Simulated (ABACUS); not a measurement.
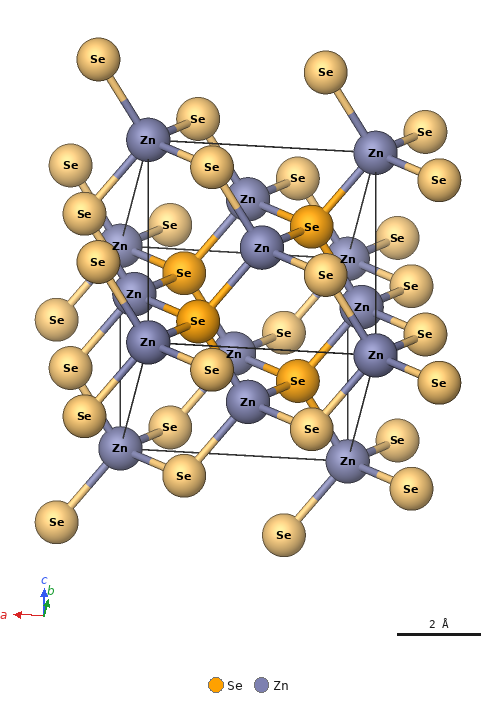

Fig. 1: The structure as given in the input (ball-and-stick view of the cell 4 times as large as that of the calculation, set on its symmetry axes, seen at an oblique angle; neighbours outside the cell are drawn fainter).

# Run report: ZnSe, single-point calculation at one volume of an equation of state (part 1 of 2)

ZnSe (F-43m, 2 atoms in the cell), computed with Kohn-Sham DFT of a periodic cell, WC, SSSP 1.3 efficiency PBE, no spin polarisation (ABACUS 3.10.1).

The structure derives from an entry of the Crystallography Open Database. It belongs to a series of runs on one base structure; here: volume scaled by 0.94.

Input:
```python
"""ABACUS run from a structure file: ASE reads it, the script writes STRU, KPT and INPUT."""
import re
import subprocess
from ase.io import read
from ase.units import Bohr

atoms = read("POSCAR")
atoms = atoms[(-atoms.numbers).argsort(kind="stable")]  # ABACUS lists atoms element by element
pseudo = {'Se': 'Se_pbe_v1.uspp.F.UPF', 'Zn': 'Zn_pbe_v1.uspp.F.UPF'}
orbital = {}
magmoms = None
kmesh = [6, 6, 6]
params = {
    'suffix': 'ZnSe',
    'calculation': 'scf',
    'basis_type': 'pw',
    'pseudo_dir': './',
    'symmetry': 1,
    'dft_functional': 'wc',
    'ecutwfc': 55,
    'pseudo_rcut': 10,
    'nspin': 1,
    'nbands': 17,
    'ks_solver': 'dav',
    'smearing_method': 'fd',
    'smearing_sigma': 0.00367493,
    'scf_thr': 1e-08,
    'scf_nmax': 100,
    'mixing_type': 'broyden',
    'mixing_beta': 0.7,
    'cal_force': 1,
    'cal_stress': 1,
    'ecutrho': 440,
    'kpar': 4,
}

symbols = atoms.get_chemical_symbols()
elements = list(dict.fromkeys(symbols))
lines = ["ATOMIC_SPECIES"] + [f"{e} {atoms.get_masses()[symbols.index(e)]:.4f} {pseudo[e]}" for e in elements]
if orbital:
    lines += ["", "NUMERICAL_ORBITAL"] + [orbital[e] for e in elements]
lines += ["", "LATTICE_CONSTANT", f"{1 / Bohr:.10f}", "", "LATTICE_VECTORS"]
lines += [" ".join(f"{x:.10f}" for x in v) for v in atoms.cell]
lines += ["", "ATOMIC_POSITIONS", "Direct"]
for e in elements:
    lines += ["", e, "0.0", str(symbols.count(e))]
    for i, p in enumerate(atoms.get_scaled_positions(wrap=False)):
        if symbols[i] == e:
            mag = "" if magmoms is None else " mag " + " ".join(str(x) for x in (magmoms[i] if isinstance(magmoms[i], list) else [magmoms[i]]))
            lines.append(" ".join(f"{x:.10f}" for x in p) + " 1 1 1" + mag)
open("STRU", "w").write("\n".join(lines) + "\n")
open("KPT", "w").write("K_POINTS\n0\nGamma\n%d %d %d 0 0 0\n" % tuple(kmesh))
open("INPUT", "w").write("INPUT_PARAMETERS\n" + "".join(f"{k:<20s}{v}\n" for k, v in params.items()))

done = subprocess.run(['mpirun', '-np', '4', 'abacus'])
if done.returncode:
    raise SystemExit(done.returncode)
log = open("OUT.ZnSe/running_scf.log").read()
print("final energy (eV):", re.findall(r"FINAL_ETOT_IS (\S+)", log))
```

File POSCAR:
```
ZnSe
1.0
    0.0000000000      2.7759511149      2.7759511149
    2.7759511149      0.0000000000      2.7759511149
    2.7759511149      2.7759511149      0.0000000000
Se Zn
1 1
Direct
    0.7500000000      0.7500000000      0.7500000000
    0.0000000000      0.0000000000      0.0000000000
```

File INPUT:
```
INPUT_PARAMETERS
suffix              ZnSe
calculation         scf
basis_type          pw
pseudo_dir          ./
symmetry            1
dft_functional      wc
ecutwfc             55
pseudo_rcut         10
nspin               1
nbands              17
ks_solver           dav
smearing_method     fd
smearing_sigma      0.00367493
scf_thr             1e-08
scf_nmax            100
mixing_type         broyden
mixing_beta         0.7
cal_force           1
cal_stress          1
ecutrho             440
kpar                4
```

File STRU:
```
ATOMIC_SPECIES
Se 78.9710 Se_pbe_v1.uspp.F.UPF
Zn 65.3800 Zn_pbe_v1.uspp.F.UPF

LATTICE_CONSTANT
1.8897261258

LATTICE_VECTORS
0.0000000000 2.7759511149 2.7759511149
2.7759511149 0.0000000000 2.7759511149
2.7759511149 2.7759511149 0.0000000000

ATOMIC_POSITIONS
Direct

Se
0.0
1
0.7500000000 0.7500000000 0.7500000000 1 1 1

Zn
0.0
1
0.0000000000 0.0000000000 -0.0000000000 1 1 1
```

File KPT:
```
K_POINTS
0
Gamma
6 6 6 0 0 0
```

Launch command:
```bash
OMP_NUM_THREADS=1 python run_abacus.py > log
```

The program's output:
```
ABACUS v3.10.1

               Atomic-orbital Based Ab-initio Computation at UStc

 ------------------------------------------------------------------------------------

 READING GENERAL INFORMATION
                           global_out_dir = OUT.ZnSe/
                           global_in_card = INPUT
                               pseudo_dir = ./
                              orbital_dir =
                                    DSIZE = 4
                                    GSIZE = 1

 READING UNITCELL INFORMATION
                                    ntype = 2
                  lattice constant (Bohr) = 1.88973
              lattice constant (Angstrom) = 1

 READING ATOM TYPE 1
                               atom label = Se
                      L=0, number of zeta = 1
                      L=1, number of zeta = 1
                      L=2, number of zeta = 1
             number of atom for this type = 1

 READING ATOM TYPE 2
                               atom label = Zn
                      L=0, number of zeta = 1
                      L=1, number of zeta = 1
                      L=2, number of zeta = 1
             number of atom for this type = 1

                        TOTAL ATOM NUMBER = 2
DIRECT COORDINATES
    atom                   x                   y                   z     mag                  vx                  vy                  vz
taud_Se1            0.7500000000        0.7500000000        0.7500000000  0.0000        0.0000000000        0.0000000000        0.0000000000
taud_Zn1            0.0000000000        0.0000000000        0.0000000000  0.0000        0.0000000000        0.0000000000        0.0000000000

                          Volume (Bohr^3) = 288.71
                             Volume (A^3) = 42.7824

 Lattice vectors: (Cartesian coordinate: in unit of a_0)
                   +0            +2.77595            +2.77595
             +2.77595                  +0            +2.77595
             +2.77595            +2.77595                  +0
 Reciprocal vectors: (Cartesian coordinate: in unit of 2 pi/a_0)
            -0.180118           +0.180118           +0.180118
            +0.180118           -0.180118           +0.180118
            +0.180118           +0.180118           -0.180118
 The esolver type has been set to : ksdft_pw

                PAO radial cut off (Bohr) = 10

 Read in pseudopotential file is Se_pbe_v1.uspp.F.UPF
                     pseudopotential type = US
          exchange-correlation functional = PBE
                 nonlocal core correction = 1
                        valence electrons = 6
                                     lmax = 2
                           number of zeta = 2
                     number of projectors = 6
                           L of projector = 0
                           L of projector = 0
                           L of projector = 1
                           L of projector = 1
                           L of projector = 2
                           L of projector = 2
 XC functional updated to : wc
          exchange-correlation functional = WC
                PAO radial cut off (Bohr) = 10

 Read in pseudopotential file is Zn_pbe_v1.uspp.F.UPF
                     pseudopotential type = US
          exchange-correlation functional = PBE
                 nonlocal core correction = 0
                        valence electrons = 20
                                     lmax = 2
                           number of zeta = 5
                     number of projectors = 6
                           L of projector = 0
                           L of projector = 0
                           L of projector = 1
                           L of projector = 1
                           L of projector = 2
                           L of projector = 2
 XC functional updated to : wc
          exchange-correlation functional = WC
     initial pseudo atomic orbital number = 17

 SETUP THE ELECTRONS NUMBER
            electron number of element Se = 6
      total electron number of element Se = 6
            electron number of element Zn = 20
      total electron number of element Zn = 20
            AUTOSET number of electrons:  = 26
                           occupied bands = 13
                                   NBANDS = 17
                                   NLOCAL = 18

%%%%%%%%%%%%%%%%%%%%%%%%%%%%%%%%%%%%%%%%%%%%%%%%%%%%%%%%%%%%%%%%%%%%%%%%%%%%%%%%%%%%%%%%%%%%%%%%%%%%%%%%%%
 Warning: the number of valence electrons in pseudopotential > 12 for Zn: [Ar] 3d10 4s2
 Pseudopotentials with additional electrons can yield (more) accurate outcomes, but may be less efficient.
 If you're confident that your chosen pseudopotential is appropriate, you can safely ignore this warning.
%%%%%%%%%%%%%%%%%%%%%%%%%%%%%%%%%%%%%%%%%%%%%%%%%%%%%%%%%%%%%%%%%%%%%%%%%%%%%%%%%%%%%%%%%%%%%%%%%%%%%%%%%%

 SETUP THE PLANE WAVE BASIS
 energy cutoff for charge/potential (unit:Ry) = 220
            fft grid for charge/potential = [ 36, 36, 36 ]
                        fft grid division = [ 1, 1, 1 ]
        big fft grid for charge/potential = [ 50, 50, 50 ]
                                     nbxx = 125000
                                     nrxx = 46656

 SETUP PLANE WAVES FOR CHARGE/POTENTIAL
                    number of plane waves = 16049
                         number of sticks = 847

 PARALLEL PW FOR CHARGE/POTENTIAL
     PROC   COLUMNS(POT)             PW
        1            847          16049
 --------------- sum -------------------
        1            847          16049
                            number of |g| = 207
                                  max |g| = 19.8549
                                  min |g| = 0

 energy cutoff for dense charge/potential (unit:Ry) = 440
      fft grid for dense charge/potential = [ 50, 50, 50 ]
                                     nrxx = 125000

 SETUP PLANE WAVES FOR dense CHARGE/POTENTIAL
                    number of plane waves = 44975
                         number of sticks = 1663

 PARALLEL PW FOR dense CHARGE/POTENTIAL
     PROC   COLUMNS(POT)             PW
        1           1663          44975
 --------------- sum -------------------
        1           1663          44975
                            number of |g| = 411
                                  max |g| = 39.7098
                                  min |g| = 0

----------- Double Check Mixing Parameters Begin ------------
mixing_type: broyden
mixing_beta: 0.7
mixing_gg0: 1
mixing_gg0_min: 0.1
mixing_ndim: 8
----------- Double Check Mixing Parameters End ------------

 LATTICE VECTORS: (CARTESIAN COORDINATE: IN UNIT OF A0)
                   +0            +2.77595            +2.77595
             +2.77595                  +0            +2.77595
             +2.77595            +2.77595                  +0
                       right hand lattice = 1
                                   NORM_A = 3.92579
                                   NORM_B = 3.92579
                                   NORM_C = 3.92579
                           ALPHA (DEGREE) = 60
                           BETA  (DEGREE) = 60
                           GAMMA (DEGREE) = 60

 The lattice vectors have been changed (STRU_SIMPLE.cif)

(for optimal symmetric configuration:)
                             BRAVAIS TYPE = 3
                     BRAVAIS LATTICE NAME = 03. Cubic F (face-centered)
                                    ibrav = 3
                                    IBRAV = 3
                                  BRAVAIS = FACE CENTERED CUBIC
                       LATTICE CONSTANT A = 5.5519
Original cell was already a primitive cell.
                        ROTATION MATRICES = 48
              PURE POINT GROUP OPERATIONS = 24
                   SPACE GROUP OPERATIONS = 24
                                       C2 = 3
                                       C3 = 8
                                       C4 = 0
                                       C6 = 0
                                       S1 = 6
                                       S3 = 0
                                       S4 = 6
                                       S6 = 0
                              POINT GROUP = T_d
                                       C2 = 3
                                       C3 = 8
                                       C4 = 0
                                       C6 = 0
                                       S1 = 6
                                       S3 = 0
                                       S4 = 6
                                       S6 = 0
               POINT GROUP IN SPACE GROUP = T_d
```
